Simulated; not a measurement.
# BiPbBrO2: single-point calculation

System: BiPbBrO2 (I4mm, 5 atoms in the cell).
Method: DFT LDA, scalar-relativistic, plane waves, PAW, no spin polarisation.

The structure derives from a Materials Project entry. Figures and captions count atoms from 1; the log counts them from 0 in places.

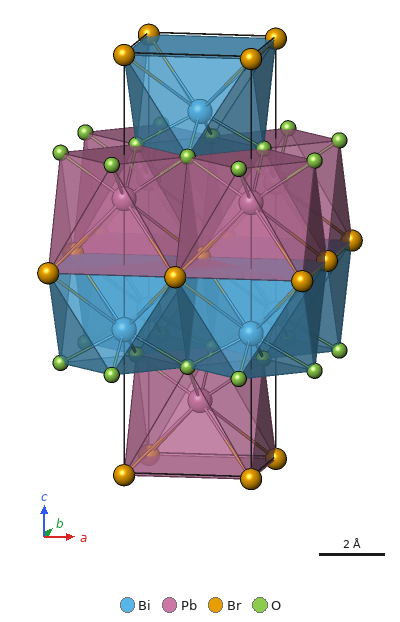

*The input geometry (polyhedral view of the cell 2 times as large as that of the calculation, set on its symmetry axes, seen slightly off an axis; polyhedra are completed across the faces of the cell). An atom can appear more than once, as a periodic image.*

The input
```yaml
crystal:
  lattice:
    - [0.0, -4.009902, 0.0]
    - [4.009902, 0.0, 0.0]
    - [-2.004951, 2.004951, 6.59658]
  atoms:
    - { symbol: Bi, position: [0.340433, 0.340433, 0.680866] }
    - { symbol: Pb, position: [0.652174, 0.652174, 0.304348] }
    - { symbol: Br, position: [0.99405, 0.99405, 0.9881] }
    - { symbol: O, position: [0.756671, 0.256671, 0.513342] }
    - { symbol: O, position: [0.256671, 0.756671, 0.513342] }
basis:
  ecutwfc: 420
  fft_grid_basis: typed
kpoints:
  mp_grid: { grid: [8, 8, 8] }
hamiltonian:
  xc: lda
  pseudopotentials: { kind: paw }
scf:
  occupations: { method: gaussian, width: 0.05 }
output:
  forces: true
  stress: true
  eigenvalues: true
  bader: true
  write_density: true
  volumetric_format: npy
  elf: true
```

Launched with:
```bash
dft run input.yaml --threads 2 --pin off --max-ram 4096MiB --backend cpu --events-out ev --progress --plain --runs-dir out
```

Output
```
Engine: dft, aarch64-unknown-linux-gnu
Pseudopotentials: kind: paw
Pseudopotential: Bi, paw, valence charge 15, recommended cutoff 420 eV (normal), Bi.paw
Pseudopotential: Pb, paw, valence charge 14, recommended cutoff 420 eV (normal), Pb.paw
Pseudopotential: Br, paw, valence charge 7, recommended cutoff 420 eV (normal), Br.paw
Pseudopotential: O, paw, valence charge 6, recommended cutoff 420 eV (normal), O.paw
Functional definition: SPW92
  exchange = slater_x
  correlation = pw_c
Crystal: 5 atoms, lattice volume = 106.068 Å³
Basis set: ecut = 420 eV, 2059 PW (Γ)
Bands: 29, of which v1, the nominal top of the filled ones, is band 24 counted from 1 (23 counted from 0)
Symmetry: 8 space group operations
Space group: I4mm (ITA 107), of the structure as read, at distance tolerance 4.7e-5 Å
k-points: 59 of 512 (time reversal used)
Non-local potential: Bi, projectors of the file, l = 0: 2, l = 1: 2, l = 2: 2, l = 3: 2
Non-local potential: Pb, projectors of the file, l = 0: 2, l = 1: 2, l = 2: 2, l = 3: 2
Non-local potential: Br, projectors of the file, l = 0: 2, l = 1: 2, l = 2: 2
Non-local potential: O, projectors of the file, l = 0: 2, l = 1: 2, l = 2: 1
PAW form: soft (Blöchl's): semilocal exchange-correlation on the pseudo side does not see the compensation charge
PAW frozen core: Bi, regenerated for the run's functional, and the local potential with it (the file was generated under x = pbe(κ = 0.804, μ = 0.2195149727645171), c = pbe(β = 0.06672455060314922))
PAW frozen core: Pb, regenerated for the run's functional, and the local potential with it (the file was generated under x = pbe(κ = 0.804, μ = 0.2195149727645171), c = pbe(β = 0.06672455060314922))
PAW frozen core: Br, regenerated for the run's functional, and the local potential with it (the file was generated under x = pbe(κ = 0.804, μ = 0.2195149727645171), c = pbe(β = 0.06672455060314922))
PAW frozen core: O, regenerated for the run's functional, and the local potential with it (the file was generated under x = pbe(κ = 0.804, μ = 0.2195149727645171), c = pbe(β = 0.06672455060314922))
PAW one-centre angular grid: Bi, 590 points (default); XC on 64 Gauss nodes
PAW one-centre angular grid: Pb, 590 points (default); XC on 64 Gauss nodes
PAW one-centre angular grid: Br, 110 points (default); XC on 64 Gauss nodes
PAW one-centre angular grid: O, 110 points (default); XC on 64 Gauss nodes
Initial density: superposition of atomic densities (neutral atoms: chi_scale 0, normalization atom), corrected by the library's trained network
Initial wavefunctions: pseudopotential atomic-orbital guess
Functional: x = slater, c = lda
SCF iter   1: F=—  HF=-27493.473826 eV  |F-HF|=—  |Δ(HF+E_count)|=         —  Δρ=1.33e-2  dr2=1.89e-1  ethr=1.77e-3  ⟨swp⟩=7.4  Hψ=8235  notcnv=0
preconditioner: auto → Resta (q_TF=auto, 2.391 Å⁻¹)  ε∞=3.5  [insulator: Δε(μ)=1.583 eV  Ē_g=15.658 eV  σ=0.050 eV  W_gap=1.00  n_scr=24 (ndim 8)  ℏωp=25.0 eV  f_vac=0.005  D(μ)=0.00/eV (n_scr^D=0)  ε∞_Penn≈3.5]
SCF iter   2: F=—  HF=-27493.438535 eV  |F-HF|=—  |Δ(HF+E_count)|=   3.53e-2  Δρ=4.63e-3  dr2=2.61e-2  ethr=3.93e-4  ⟨swp⟩=2.1  Hψ=2624  notcnv=0  defer=57
SCF iter   3: F=—  HF=-27493.432775 eV  |F-HF|=—  |Δ(HF+E_count)|=   5.76e-3  Δρ=9.69e-4  dr2=8.26e-4  ethr=5.43e-5  ⟨swp⟩=2.0  Hψ=2281  notcnv=0  defer=57
SCF iter   4: F=—  HF=-27493.432536 eV  |F-HF|=—  |Δ(HF+E_count)|=   2.39e-4  Δρ=1.70e-4  dr2=2.34e-5  ethr=1.72e-6  ⟨swp⟩=2.4  Hψ=2364  notcnv=0  defer=57
SCF iter   5: F=—  HF=-27493.432532 eV  |F-HF|=—  |Δ(HF+E_count)|=   3.40e-6  Δρ=5.12e-5  dr2=2.48e-6  ethr=4.87e-8  ⟨swp⟩=2.9  Hψ=2975  notcnv=0  defer=57
SCF iter   6: F=—  HF=-27493.432532 eV  |F-HF|=—  |Δ(HF+E_count)|=   4.66e-7  Δρ=1.07e-5  dr2=1.93e-7  ethr=5.17e-9  ⟨swp⟩=2.0  Hψ=3050  notcnv=0  defer=57
SCF iter   7: F=-27493.432532 eV  HF=-27493.432532 eV  |F-HF|=1.77e-9  |Δ(HF+E_count)|=   2.71e-8  Δρ=2.28e-6  dr2=5.40e-9  ethr=2.08e-10  ⟨swp⟩=10.2  Hψ=8595  notcnv=0
SCF 1 converged in 7 iterations: F = -27493.432532 eV  dr2 = 5.40e-9
  greatest PAW one-centre occupation: 0.992 electrons in one spin orbital (limit 2), on the Bi atom at site 0 (counted from 0), in its partial waves of l = 2
SCF converged after 7 iterations
Free energy (F): -27493.432532 eV
Harris-Foulkes:  -27493.432532 eV  (|F-HF|=1.77e-9)
Internal energy: -27493.432532 eV  (E = F + TS)
E sigma→0 (E₀):  -27493.432532 eV
Fermi energy:    7.749384 eV
--- Per-component energies (eV) ---
  E_band       = -200.143965
  E_kinetic    = 1067.485618
  E_local      = -4087.153962  (includes V_loc(G=0)·N_el)
  E_nonlocal   = 1093.766711
  E_hartree    = 1501.509635
  E_xc         = -775.323357
  E_vxc        = -568.597653  (∫ρ·V_xc dr)
  E_paw        = -22908.342623  (= ΣΔE_a)
  E_vpaw       = -708.669219  (= ΣTr[D̂ρ^β])
  E_aug_tail   = 0.004514  (compensation charges beyond the density's cutoff)
  E_ewald      = -3385.696823
  E_core_change = 0.317756  (= ΣΔE_core)
  E_smearing   = -0.000000  (= −TS)
  E_closure    = -0.000000  (closes the sum)
  Σ components = -27493.432532   (vs F -27493.432532, Δ=0.00e0)
--- Forces (eV/Å), atoms counted from 1 ---
  atom   1  Bi    -0.00000000    -0.00000000    -0.67701723
  atom   2  Pb     0.00000000     0.00000000     0.67969439
  atom   3  Br     0.00000000     0.00000000    -0.08783558
  atom   4  O     -0.00000000     0.00000000     0.04257765
  atom   5  O      0.00000000    -0.00000000     0.04257765
  max |Σ_I F_I| component: 3.11e-6 eV/Å
--- Stress (GPa, compression-positive) ---
       -6.358312       0.000000       0.000000
        0.000000      -6.358312       0.000000
        0.000000       0.000000      -5.583935
  P = ⅓ Tr σ = -6.1002 GPa (-61.002 kbar)
--- Band table (eV; the first three rows and the last of 59) ---
  k-point 0: bands = ["-15.1956", "-15.0866", "-15.0742", "-15.0742", "-14.9997", "-10.8189", "-9.2709", "-8.1990", "-8.1990", "-8.1885", "-8.1688", "-7.5894", "-6.6677", "-2.0241", "0.9520", "2.7644", "2.7644", "5.3137", "5.4559", "5.5478", "5.5478", "5.9055", "5.9055", "6.6068", "8.5963", "11.4990", "12.1613", "12.1613", "13.3823"]
  k-point 1: bands = ["-15.1956", "-15.0866", "-15.0742", "-15.0742", "-14.9997", "-10.8177", "-9.2709", "-8.1989", "-8.1989", "-8.1882", "-8.1688", "-7.5893", "-6.6750", "-2.0051", "0.9345", "2.7573", "2.7573", "5.3520", "5.4566", "5.5613", "5.5613", "5.9144", "5.9144", "6.5667", "8.6409", "11.4019", "12.0288", "12.0288", "13.5021"]
  k-point 2: bands = ["-15.1956", "-15.0866", "-15.0742", "-15.0742", "-14.9997", "-10.8149", "-9.2709", "-8.1988", "-8.1988", "-8.1876", "-8.1688", "-7.5893", "-6.6928", "-1.9584", "0.8918", "2.7399", "2.7399", "5.4460", "5.4581", "5.5917", "5.5917", "5.9390", "5.9390", "6.4831", "8.7157", "11.2359", "11.7728", "11.7728", "13.7254"]
  k-point 58: bands = ["-15.1517", "-15.1517", "-15.0532", "-15.0259", "-15.0145", "-9.7542", "-9.7542", "-8.2449", "-8.1534", "-8.1394", "-7.7868", "-7.7868", "-6.3170", "-3.4347", "-0.2921", "3.2821", "3.2821", "4.0455", "4.8451", "4.8451", "5.0792", "5.6507", "5.9189", "6.5092", "9.8896", "9.8896", "11.5554", "12.6254", "12.6254"]
--- Bader charges: 5 sites ---
  site symbol  charge [e]  shift [e]
     0     Bi      1.7204     0.0014
     1     Pb      1.2409     0.0004
     2     Br     -0.6642     0.0000
     3      O     -1.1486     0.0009
     4      O     -1.1486     0.0009
  estimated error of the sums over rays = 2.5e-4 e
```

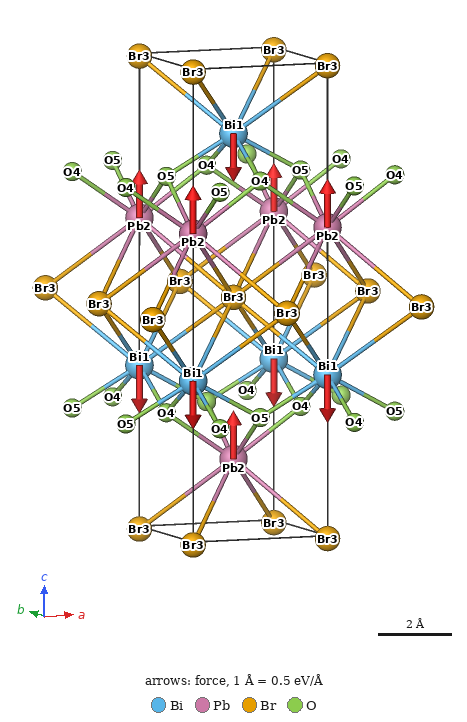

*Forces on the atoms as red arrows (ball-and-stick view of the cell 2 times as large as that of the calculation, set on its symmetry axes, seen slightly off an axis; bonded neighbours outside the cell are drawn too; atoms are numbered from 1 in the order of the input); the smallest are left out.*

The largest act on Pb2 (0.68 eV/Å); Bi1 (0.68 eV/Å). The geometry is not a stationary point of this energy.

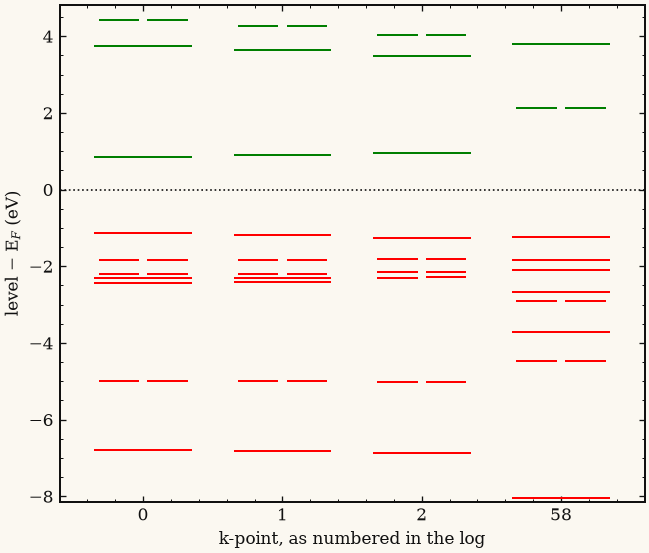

*Kohn–Sham levels near the Fermi level (dotted) at the few k-points that the log prints; levels within 0.02 eV of each other stand side by side.*

Among these points the highest filled and lowest empty levels are 1.99 eV apart; the gap on the full mesh, 1.70 eV, has an edge at a point that isn't printed.

Summary

| quantity | value |
| --- | --- |
| outcome | converged |
| space group (tolerance 0.01 Å) | I4mm (107) |
| electrons treated | 48 |
| free energy | −27493.4325 eV |
| Fermi energy | 7.749 eV |
| gap on the k-point mesh | 1.70 eV |
| pressure | −6.10 GPa |
| largest force (length of the vector) | 0.680 eV/Å |
| hardware | 2 threads of Arm Neoverse N1, 98 GiB of memory available, shared host |
| wall time | 47 s (CPU time 93 s) |
| peak memory | 0.44 GiB |

Remarks

Spin–orbit coupling is left out, which matters for Bi and Pb. The cell is under a tension of 6.1 GPa at this level, so it is not at its equilibrium volume.
